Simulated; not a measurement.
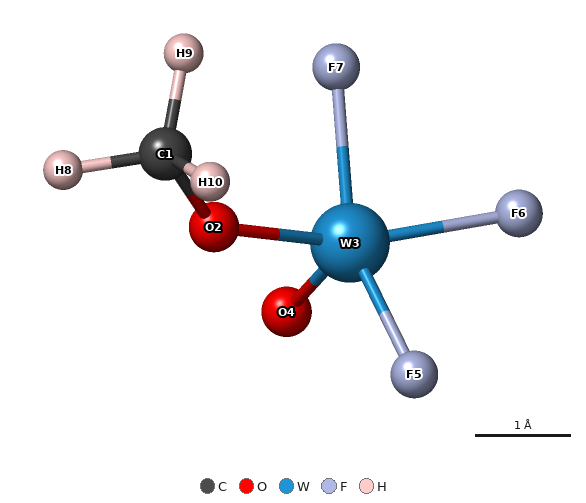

Figure 1. The structure as given in the input (ball-and-stick view, seen at a tilt; atoms are numbered from 1 in the order of the input). Sticks mark near contacts.

Molecular dynamics, with input and output: CH$_{3}$F$_{3}$O$_{2}$W (part 1 of 3)

- system: CH$_{3}$F$_{3}$O$_{2}$W, SMILES C[O][W](=[O])([F])([F])[F]
- method: RKS BLYP/def2-SVP

The geometry comes from this level: PBE0-D4/def2-TZVP. Figures and captions count atoms from 1; the log counts them from 0 in places.

Input file:
```yaml
crystal:
  periodic: [false, false, false]
  atoms:
    - {symbol: C, position_ang: [0.535370, -1.647639, -0.266129]}
    - {symbol: O, position_ang: [-0.366581, -0.574886, -0.223400]}
    - {symbol: W, position_ang: [-0.510591, 1.215843, 0.176238]}
    - {symbol: O, position_ang: [-2.114556, 1.385463, 0.641654]}
    - {symbol: F, position_ang: [-0.455378, 1.628615, -1.638686]}
    - {symbol: F, position_ang: [0.236050, 2.903239, 0.412720]}
    - {symbol: F, position_ang: [0.462282, 0.821548, 1.726145]}
    - {symbol: H, position_ang: [-0.030532, -2.580131, -0.260852]}
    - {symbol: H, position_ang: [1.188267, -1.609517, 0.610890]}
    - {symbol: H, position_ang: [1.138668, -1.593632, -1.175778]}
basis:
  gaussian: {orbitals: def2-SVP}
hamiltonian: {xc: {name: BLYP}}
md: {timestep: 1 fs, n_steps: 50, ensemble: nvt_nose_hoover, temperature: 1000, initial_velocities: maxwell_boltzmann, seed: 12}
```

Run on 4 threads of Arm Neoverse V1, 23 GiB of memory available, shared host.

Launched with:
```bash
dft run in.yaml --threads 4 --pin off --events-out ev --progress --plain --max-ram 11315MiB
```

Output:
```
Functional definition: BLYP
  name "BLYP"
  cite "Becke, Phys. Rev. A 38, 3098 (1988) doi:10.1103/PhysRevA.38.3098"
  cite "Lee, Yang & Parr, Phys. Rev. B 37, 785 (1988) doi:10.1103/PhysRevB.37.785"
  parameter beta = 0.0042
  parameter a = 0.04918
  parameter b = 0.132
  parameter c = 0.2533
  parameter d = 0.349
  exchange = b88_x(beta = beta)
  correlation = lyp_c(a = a, b = b, c = c, d = d)
1369 factors; their error is unknown
mean field evaluation 1: about -15128.9370 eV, gradient 1.1e2 eV
mean field evaluation 2: about -14843.2737 eV, gradient 3.3e2 eV
mean field evaluation 4: about -15147.8812 eV, gradient 4.3e1 eV
mean field evaluation 8: about -15151.1113 eV, gradient 1.4e0 eV
mean field evaluation 16: about -15151.0502 eV, gradient 3.7e-2 eV
mean field -15151.05021253 eV, -556.7908255597 hartree, gradient 7.5e-5 eV, S^2 0.000000; 0 other end points of the search recorded, 0 dependent functions left out
the calculation of the forces begins
reference -15151.05062867 eV, -556.7908408527 hartree; 33, 33 occupied and 98, 98 virtual orbitals, 1369 factors
md step     0: t =     0.00 fs  T =  1000.0 K  F+E_penalty+E_count = -15151.05021253 eV  E_kin = 1.034080 eV  conserved = -15150.01613254 eV  (35 SCF iters)
these checks for a lower state are left out or cut short: starts, cluster_reference, orbital_swaps, neighbouring_geometries, increment
1369 factors; their error is unknown
mean field -15151.01707582 eV, -556.7896078080 hartree, gradient 1.8e-5 eV, S^2 0.000000; 0 other end points of the search recorded, 0 dependent functions left out
the calculation of the forces begins
reference -15151.01749232 eV, -556.7896231144 hartree; 33, 33 occupied and 98, 98 virtual orbitals, 1369 factors
md step     1: t =     1.00 fs  T =   970.2 K  F+E_penalty+E_count = -15151.01707582 eV  E_kin = 1.003278 eV  conserved = -15150.01379846 eV  (35 SCF iters)
[... from here on the SCF iterations and repeated set-up lines of each step are left out, up to the last step ...]
md step     2: t =     2.00 fs  T =   893.2 K  F+E_penalty+E_count = -15150.93434060 eV  E_kin = 0.923684 eV  conserved = -15150.01066481 eV  (34 SCF iters)
md step     3: t =     3.00 fs  T =   810.5 K  F+E_penalty+E_count = -15150.84777949 eV  E_kin = 0.838107 eV  conserved = -15150.00970668 eV  (34 SCF iters)
md step     4: t =     4.00 fs  T =   742.0 K  F+E_penalty+E_count = -15150.77629287 eV  E_kin = 0.767305 eV  conserved = -15150.00907530 eV  (34 SCF iters)
md step     5: t =     5.00 fs  T =   698.6 K  F+E_penalty+E_count = -15150.73058333 eV  E_kin = 0.722419 eV  conserved = -15150.00833917 eV  (34 SCF iters)
md step     6: t =     6.00 fs  T =   688.3 K  F+E_penalty+E_count = -15150.72023741 eV  E_kin = 0.711777 eV  conserved = -15150.00876193 eV  (34 SCF iters)
md step     7: t =     7.00 fs  T =   705.8 K  F+E_penalty+E_count = -15150.73928476 eV  E_kin = 0.729843 eV  conserved = -15150.00991656 eV  (34 SCF iters)
md step     8: t =     8.00 fs  T =   739.5 K  F+E_penalty+E_count = -15150.77361778 eV  E_kin = 0.764674 eV  conserved = -15150.00964105 eV  (36 SCF iters)
md step     9: t =     9.00 fs  T =   792.2 K  F+E_penalty+E_count = -15150.82734046 eV  E_kin = 0.819181 eV  conserved = -15150.00913445 eV  (34 SCF iters)
md step    10: t =    10.00 fs  T =   861.3 K  F+E_penalty+E_count = -15150.90199454 eV  E_kin = 0.890657 eV  conserved = -15150.01264641 eV  (34 SCF iters)
md step    11: t =    11.00 fs  T =   902.5 K  F+E_penalty+E_count = -15150.94768618 eV  E_kin = 0.933220 eV  conserved = -15150.01615844 eV  (34 SCF iters)
md step    12: t =    12.00 fs  T =   875.4 K  F+E_penalty+E_count = -15150.91752913 eV  E_kin = 0.905279 eV  conserved = -15150.01434882 eV  (35 SCF iters)
md step    13: t =    13.00 fs  T =   798.8 K  F+E_penalty+E_count = -15150.83501387 eV  E_kin = 0.826030 eV  conserved = -15150.01148724 eV  (34 SCF iters)
md step    14: t =    14.00 fs  T =   710.1 K  F+E_penalty+E_count = -15150.74209475 eV  E_kin = 0.734280 eV  conserved = -15150.01071574 eV  (33 SCF iters)
md step    15: t =    15.00 fs  T =   626.5 K  F+E_penalty+E_count = -15150.65441909 eV  E_kin = 0.647893 eV  conserved = -15150.00981907 eV  (35 SCF iters)
md step    16: t =    16.00 fs  T =   561.1 K  F+E_penalty+E_count = -15150.58518540 eV  E_kin = 0.580180 eV  conserved = -15150.00869307 eV  (36 SCF iters)
md step    17: t =    17.00 fs  T =   525.5 K  F+E_penalty+E_count = -15150.54847953 eV  E_kin = 0.543363 eV  conserved = -15150.00921435 eV  (35 SCF iters)
md step    18: t =    18.00 fs  T =   511.8 K  F+E_penalty+E_count = -15150.53592410 eV  E_kin = 0.529279 eV  conserved = -15150.01118631 eV  (36 SCF iters)
md step    19: t =    19.00 fs  T =   499.2 K  F+E_penalty+E_count = -15150.52241847 eV  E_kin = 0.516264 eV  conserved = -15150.01118015 eV  (37 SCF iters)
md step    20: t =    20.00 fs  T =   494.0 K  F+E_penalty+E_count = -15150.51347121 eV  E_kin = 0.510831 eV  conserved = -15150.00819372 eV  (37 SCF iters)
md step    21: t =    21.00 fs  T =   528.0 K  F+E_penalty+E_count = -15150.54919354 eV  E_kin = 0.546009 eV  conserved = -15150.00933564 eV  (34 SCF iters)
md step    22: t =    22.00 fs  T =   585.1 K  F+E_penalty+E_count = -15150.61220184 eV  E_kin = 0.605009 eV  conserved = -15150.01405096 eV  (35 SCF iters)
md step    23: t =    23.00 fs  T =   610.7 K  F+E_penalty+E_count = -15150.63766420 eV  E_kin = 0.631462 eV  conserved = -15150.01387292 eV  (35 SCF iters)
md step    24: t =    24.00 fs  T =   595.5 K  F+E_penalty+E_count = -15150.61935525 eV  E_kin = 0.615844 eV  conserved = -15150.01205206 eV  (34 SCF iters)
md step    25: t =    25.00 fs  T =   558.4 K  F+E_penalty+E_count = -15150.57986825 eV  E_kin = 0.577417 eV  conserved = -15150.01187434 eV  (35 SCF iters)
md step    26: t =    26.00 fs  T =   508.7 K  F+E_penalty+E_count = -15150.52637455 eV  E_kin = 0.526045 eV  conserved = -15150.01061975 eV  (37 SCF iters)
md step    27: t =    27.00 fs  T =   465.0 K  F+E_penalty+E_count = -15150.47841172 eV  E_kin = 0.480898 eV  conserved = -15150.00864680 eV  (36 SCF iters)
md step    28: t =    28.00 fs  T =   452.2 K  F+E_penalty+E_count = -15150.46403737 eV  E_kin = 0.467602 eV  conserved = -15150.00841515 eV  (36 SCF iters)
md step    29: t =    29.00 fs  T =   472.9 K  F+E_penalty+E_count = -15150.48642787 eV  E_kin = 0.488967 eV  conserved = -15150.01034981 eV  (36 SCF iters)
md step    30: t =    30.00 fs  T =   503.8 K  F+E_penalty+E_count = -15150.51884256 eV  E_kin = 0.520958 eV  conserved = -15150.01178905 eV  (36 SCF iters)
md step    31: t =    31.00 fs  T =   529.9 K  F+E_penalty+E_count = -15150.54327061 eV  E_kin = 0.547983 eV  conserved = -15150.01032240 eV  (36 SCF iters)
md step    32: t =    32.00 fs  T =   565.6 K  F+E_penalty+E_count = -15150.57863375 eV  E_kin = 0.584910 eV  conserved = -15150.01001478 eV  (35 SCF iters)
md step    33: t =    33.00 fs  T =   611.8 K  F+E_penalty+E_count = -15150.62764517 eV  E_kin = 0.632645 eV  conserved = -15150.01269702 eV  (36 SCF iters)
md step    34: t =    34.00 fs  T =   642.1 K  F+E_penalty+E_count = -15150.65717840 eV  E_kin = 0.664011 eV  conserved = -15150.01241762 eV  (36 SCF iters)
md step    35: t =    35.00 fs  T =   652.5 K  F+E_penalty+E_count = -15150.66577085 eV  E_kin = 0.674762 eV  conserved = -15150.01191540 eV  (35 SCF iters)
md step    36: t =    36.00 fs  T =   644.9 K  F+E_penalty+E_count = -15150.65725404 eV  E_kin = 0.666833 eV  conserved = -15150.01304028 eV  (36 SCF iters)
md step    37: t =    37.00 fs  T =   610.6 K  F+E_penalty+E_count = -15150.61871139 eV  E_kin = 0.631383 eV  conserved = -15150.01165695 eV  (36 SCF iters)
md step    38: t =    38.00 fs  T =   566.7 K  F+E_penalty+E_count = -15150.56881708 eV  E_kin = 0.586025 eV  conserved = -15150.00877570 eV  (35 SCF iters)
md step    39: t =    39.00 fs  T =   549.0 K  F+E_penalty+E_count = -15150.54777045 eV  E_kin = 0.567675 eV  conserved = -15150.00770415 eV  (34 SCF iters)
md step    40: t =    40.00 fs  T =   571.8 K  F+E_penalty+E_count = -15150.57116859 eV  E_kin = 0.591236 eV  conserved = -15150.00923066 eV  (37 SCF iters)
md step    41: t =    41.00 fs  T =   616.8 K  F+E_penalty+E_count = -15150.61783305 eV  E_kin = 0.637865 eV  conserved = -15150.01111804 eV  (37 SCF iters)
md step    42: t =    42.00 fs  T =   662.4 K  F+E_penalty+E_count = -15150.66254434 eV  E_kin = 0.684996 eV  conserved = -15150.01074905 eV  (36 SCF iters)
md step    43: t =    43.00 fs  T =   710.4 K  F+E_penalty+E_count = -15150.70967522 eV  E_kin = 0.734595 eV  conserved = -15150.01053772 eV  (34 SCF iters)
md step    44: t =    44.00 fs  T =   760.8 K  F+E_penalty+E_count = -15150.76140123 eV  E_kin = 0.786739 eV  conserved = -15150.01259084 eV  (34 SCF iters)
md step    45: t =    45.00 fs  T =   796.4 K  F+E_penalty+E_count = -15150.79499771 eV  E_kin = 0.823548 eV  conserved = -15150.01204325 eV  (34 SCF iters)
md step    46: t =    46.00 fs  T =   818.4 K  F+E_penalty+E_count = -15150.81469987 eV  E_kin = 0.846246 eV  conserved = -15150.01185662 eV  (34 SCF iters)
md step    47: t =    47.00 fs  T =   821.6 K  F+E_penalty+E_count = -15150.81783370 eV  E_kin = 0.849628 eV  conserved = -15150.01450354 eV  (34 SCF iters)
md step    48: t =    48.00 fs  T =   778.4 K  F+E_penalty+E_count = -15150.76942529 eV  E_kin = 0.804934 eV  conserved = -15150.01365490 eV  (34 SCF iters)
md step    49: t =    49.00 fs  T =   697.6 K  F+E_penalty+E_count = -15150.67916371 eV  E_kin = 0.721335 eV  conserved = -15150.00968134 eV  (35 SCF iters)
these checks for a lower state are left out or cut short: starts, cluster_reference, orbital_swaps, neighbouring_geometries, increment
1369 factors; their error is unknown
mean field -15150.60252663 eV, -556.7743734065 hartree, gradient 1.9e-5 eV, S^2 0.000000; 0 other end points of the search recorded, 0 dependent functions left out
the calculation of the forces begins
reference -15150.60295336 eV, -556.7743890885 hartree; 33, 33 occupied and 98, 98 virtual orbitals, 1369 factors
1369 factors; their error is unknown
mean field evaluation 448: about -15150.6025 eV, gradient 4.9e-4 eV
mean field -15150.60252663 eV, -556.7743734065 hartree, gradient 1.9e-5 eV, S^2 0.000000; 1 other end points of the search recorded, 0 dependent functions left out
the calculation of the forces begins
reference -15150.60295336 eV, -556.7743890885 hartree; 33, 33 occupied and 98, 98 virtual orbitals, 1369 factors
md step    50: t =    50.00 fs  T =   628.4 K  F+E_penalty+E_count = -15150.60252663 eV  E_kin = 0.649846 eV  conserved = -15150.00700026 eV  (38 SCF iters)
```

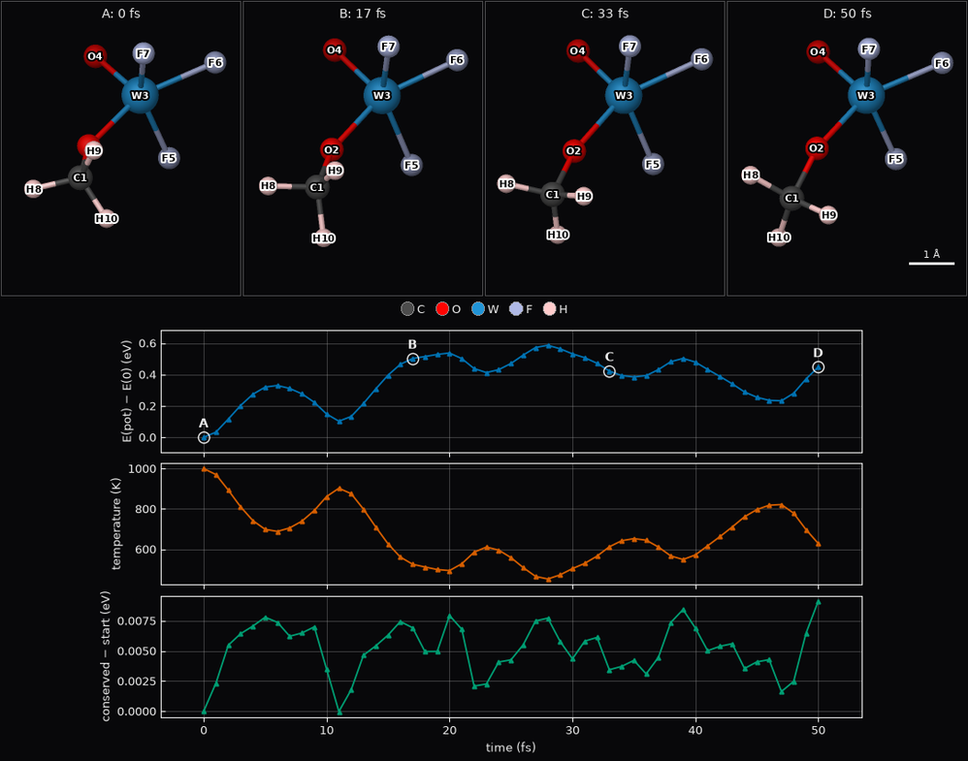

Figure 2. Frames of the molecular dynamics (ball-and-stick, seen at a tilt) above the curves, on which the letters mark them. The trajectory kept here has 51 frames over 50 fs. The temperature starts at 1000 K, ranges from 452 to 1000 K and averages 623 K over the second half. The potential energy ends 0.448 eV above its first value. The conserved quantity stays within 0.0092 eV. After an unweighted best fit of the last frame on the first, the root-mean-square displacement is 0.57 Å, and H9 has moved furthest (0.97 Å).

```
Total energy: -15150.60295336 eV, -556.7743890885 hartree
Atom 0 at     0.304457    -1.844537    -0.648982 Å, force     0.693078    -0.024713     0.242944 eV/Å
Atom 1 at    -0.146205    -0.603287    -0.133865 Å, force    -0.589019     1.099325    -0.795202 eV/Å
Atom 2 at    -0.490782     1.221924     0.191663 Å, force    -2.661294    -0.878592     1.255321 eV/Å
Atom 3 at    -2.176026     1.302447     0.704114 Å, force     1.848141    -0.056177    -1.148252 eV/Å
Atom 4 at    -0.331608     1.531392    -1.624936 Å, force    -0.075156     0.296786    -1.638382 eV/Å
Atom 5 at     0.136570     2.990170     0.338052 Å, force     0.040724     0.421609    -0.087583 eV/Å
Atom 6 at     0.315582     1.023493     1.827739 Å, force     1.104791    -0.204545     1.654057 eV/Å
Atom 7 at    -0.142023    -2.507335     0.164991 Å, force     1.101806    -0.469933    -1.037577 eV/Å
Atom 8 at     1.480603    -1.748726    -0.725569 Å, force    -1.804971    -0.834520     0.248892 eV/Å
Atom 9 at    -0.118565    -2.133914    -1.695584 Å, force     0.341900     0.650760     1.305783 eV/Å
Dipole moment:     0.360489    -0.792788    -0.313129 e Å
```

Trajectory as extended XYZ (Å, eV, eV/Å), 51 frames, from step=0 to step=50:
```
10
Properties=species:S:1:pos:R:3:forces:R:3 step=0 time_fs=0.0 energy=-15151.05021 temperature=1000.0
C     0.5354   -1.6476   -0.2661   -0.0884  -0.0317  -0.0418
O    -0.3666   -0.5749   -0.2234   -0.2221  -0.9116  -0.2465
W    -0.5106    1.2158    0.1762    0.9056   0.2582  -0.2526
O    -2.1146    1.3855    0.6417   -2.1731   0.2272   0.6343
F    -0.4554    1.6286   -1.6387    0.0325   0.2451  -1.1346
F     0.2361    2.9032    0.4127    0.4712   1.0942   0.1500
F     0.4623    0.8215    1.7261    0.5704  -0.2662   0.9169
H    -0.0305   -2.5801   -0.2609   -0.2416  -0.5606  -0.0011
H     1.1883   -1.6095    0.6109    0.3782  -0.0258   0.4560
H     1.1387   -1.5936   -1.1758    0.3674  -0.0288  -0.4806
10
Properties=species:S:1:pos:R:3:forces:R:3 step=1 time_fs=1.0 energy=-15151.01708 temperature=970.2
C     0.5302   -1.6603   -0.2675   -0.0681   0.4149  -1.6330
O    -0.3604   -0.5747   -0.2290   -0.3451  -0.7153  -0.0018
W    -0.5110    1.2166    0.1759    0.8599  -0.0200  -0.2794
O    -2.1138    1.3836    0.6507   -2.1078   0.2218   0.5744
F    -0.4499    1.6227   -1.6454    0.0127   0.2524  -0.9826
F     0.2342    2.8972    0.4173    0.5316   1.2848   0.1304
F     0.4609    0.8323    1.7342    0.5045  -0.3011   0.7885
H    -0.0695   -2.5770   -0.2560    0.0858  -0.4941   0.0005
H     1.2106   -1.5846    0.5603    0.7217  -0.1740   1.0821
H     1.1305   -1.5544   -1.2151   -0.1951  -0.4694   0.3209
10
Properties=species:S:1:pos:R:3:forces:R:3 step=2 time_fs=2.0 energy=-15150.93434 temperature=893.2
C     0.5250   -1.6726   -0.2702    0.0224   0.7621  -2.5177
O    -0.3544   -0.5749   -0.2346   -0.4443  -0.5408   0.2270
W    -0.5113    1.2173    0.1755    0.7437  -0.2719  -0.2757
O    -2.1143    1.3819    0.6600   -1.9525   0.2064   0.4878
F    -0.4444    1.6169   -1.6527   -0.0064   0.2554  -0.8145
F     0.2326    2.8917    0.4220    0.5830   1.4538   0.1073
F     0.4599    0.8430    1.7426    0.4294  -0.3335   0.6433
H    -0.1077   -2.5786   -0.2511    0.4651  -0.3093   0.0102
H     1.2399   -1.5614    0.5201    0.7326  -0.3332   1.2360
H     1.1204   -1.5197   -1.2513   -0.5730  -0.8890   0.8963
10
Properties=species:S:1:pos:R:3:forces:R:3 step=3 time_fs=3.0 energy=-15150.84778 temperature=810.5
C     0.5198   -1.6842   -0.2749    0.3359   1.0790  -2.6142
O    -0.3487   -0.5754   -0.2400   -0.5232  -0.3872   0.4348
W    -0.5115    1.2180    0.1751    0.5684  -0.4941  -0.2418
O    -2.1160    1.3804    0.6697   -1.7179   0.1826   0.3770
F    -0.4390    1.6113   -1.6603   -0.0252   0.2558  -0.6341
F     0.2313    2.8871    0.4267    0.6232   1.5967   0.0800
F     0.4590    0.8534    1.7513    0.3471  -0.3635   0.4852
H    -0.1415   -2.5832   -0.2461    0.8124  -0.1047   0.0199
H     1.2762   -1.5414    0.4917    0.3199  -0.5391   0.9181
H     1.1049   -1.4934   -1.2790   -0.7405  -1.2255   1.1751
10
Properties=species:S:1:pos:R:3:forces:R:3 step=4 time_fs=4.0 energy=-15150.77629 temperature=742.0
C     0.5148   -1.6951   -0.2817    0.7722   1.3719  -2.2235
O    -0.3434   -0.5762   -0.2452   -0.5864  -0.2472   0.6203
W    -0.5118    1.2187    0.1748    0.3503  -0.6842  -0.1804
O    -2.1188    1.3789    0.6796   -1.4192   0.1525   0.2458
F    -0.4335    1.6057   -1.6683   -0.0444   0.2547  -0.4450
F     0.2303    2.8832    0.4314    0.6508   1.7099   0.0480
F     0.4583    0.8637    1.7603    0.2594  -0.3907   0.3182
H    -0.1674   -2.5887   -0.2409    1.0594   0.0463   0.0261
H     1.3156   -1.5266    0.4721   -0.3129  -0.7632   0.4095
H     1.0822   -1.4789   -1.2954   -0.7292  -1.4499   1.1810
10
Properties=species:S:1:pos:R:3:forces:R:3 step=5 time_fs=5.0 energy=-15150.73058 temperature=698.6
C     0.5105   -1.7048   -0.2902    1.1182   1.5847  -1.6189
O    -0.3383   -0.5771   -0.2500   -0.6352  -0.1150   0.7799
W    -0.5120    1.2193    0.1744    0.1079  -0.8393  -0.0959
O    -2.1224    1.3775    0.6896   -1.0737   0.1181   0.0991
F    -0.4281    1.6003   -1.6765   -0.0643   0.2530  -0.2500
F     0.2297    2.8802    0.4362    0.6641   1.7899   0.0110
F     0.4577    0.8738    1.7695    0.1680  -0.4149   0.1468
H    -0.1832   -2.5938   -0.2354    1.1701   0.1092   0.0321
H     1.3519   -1.5190    0.4564   -0.8941  -0.9396  -0.0291
H     1.0526   -1.4783   -1.3005   -0.5610  -1.5461   0.9250
```

Run time: the run behind this (10 atoms in its input) took 91 s of wall time on 4 threads of Arm Neoverse V1. The machine was shared, and the program was a development build.
